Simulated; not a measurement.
# CdI₂: reflectivity and absorption

CdI₂ (space group P3̄m1, No. 164), a = 4.244 Å and c = 6.859 Å. The run used r²SCAN, from independent transitions between the bands, on a mesh of 9 × 9 × 4 k-points, with Gaussian lines of 0.17 eV full width. The curves follow from the dielectric function for the field across the optic axis.

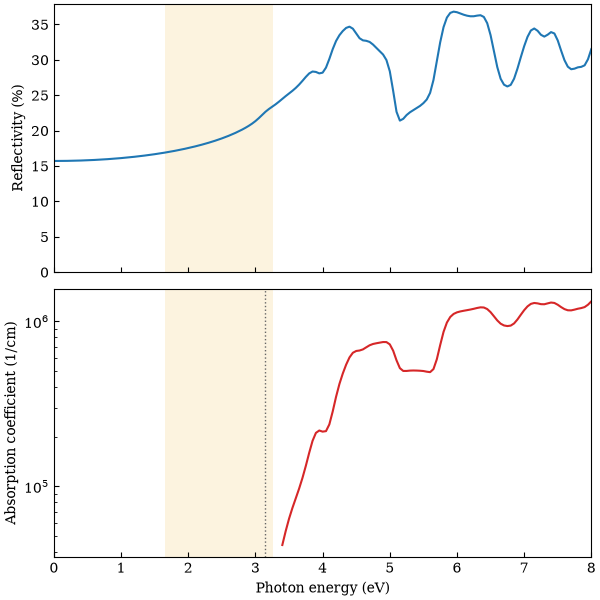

At normal incidence a surface in air reflects 17.5 % of light of 2.0 eV. The dotted line marks the smallest vertical gap on the mesh, 3.15 eV. The absorption curve is drawn from 3.4 eV on, since nearer the gap the width of the lines shapes it. At 4.5 eV the coefficient is 660000 per cm, so the intensity falls to 1/e within 15.1 nm. Visible light is shaded.

Weak waves in the curves can still stem from the k-mesh. The attraction between electron and hole is left out; it would move strength to lower energies. Local fields are left out too. The smallest gap of all, 2.85 eV on the mesh, is indirect; the weak absorption that sets in there needs phonons and is missing here. r²SCAN as a rule gives too small gaps, so direct absorption probably starts at a higher energy in the real crystal. Spin–orbit coupling, sizeable for I, isn't included.

Values given without a source come from calculations.

Measured cost: 2.1 min on 4 threads of Arm Neoverse V1, shared host (SCF and optical response, r2SCAN, CdI2, 3 atoms, k-mesh 6×6×4, cutoff 500 eV, dense mesh 9×9×4).
